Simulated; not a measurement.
# GdAl: which moments are parallel?

GdAl in the cubic space group Pm3̄m. Collinear spins, PBEsol+U. Red arrows stand for moments up, blue ones for moments down; the arrows' direction in space is only a way to draw them. Other atoms are drawn small. Thin lines mark a cell that repeats in the calculation.

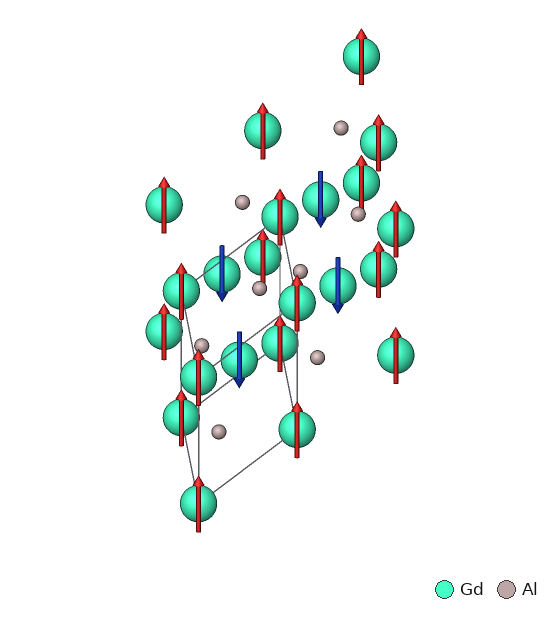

The Gd atoms carry 7.13 μB each, as the program attributes them to the atoms. Counted once each, as many moments point up as down, so the order is antiferromagnetic; the picture shows some atoms more than once. Seen from any one Gd atom, all six Gd at 3.63 Å are antiparallel; all twelve Gd at 5.13 Å are parallel; all eight Gd at 6.28 Å are antiparallel. One run doesn't tell whether another order has a lower energy.

The run (SCF, PBEsol+U, spin-polarised, GdAl, 4 atoms, k-mesh 6×12×12, cutoff 420 eV) took 5.7 s on 2 threads of Arm Neoverse V2, shared host.
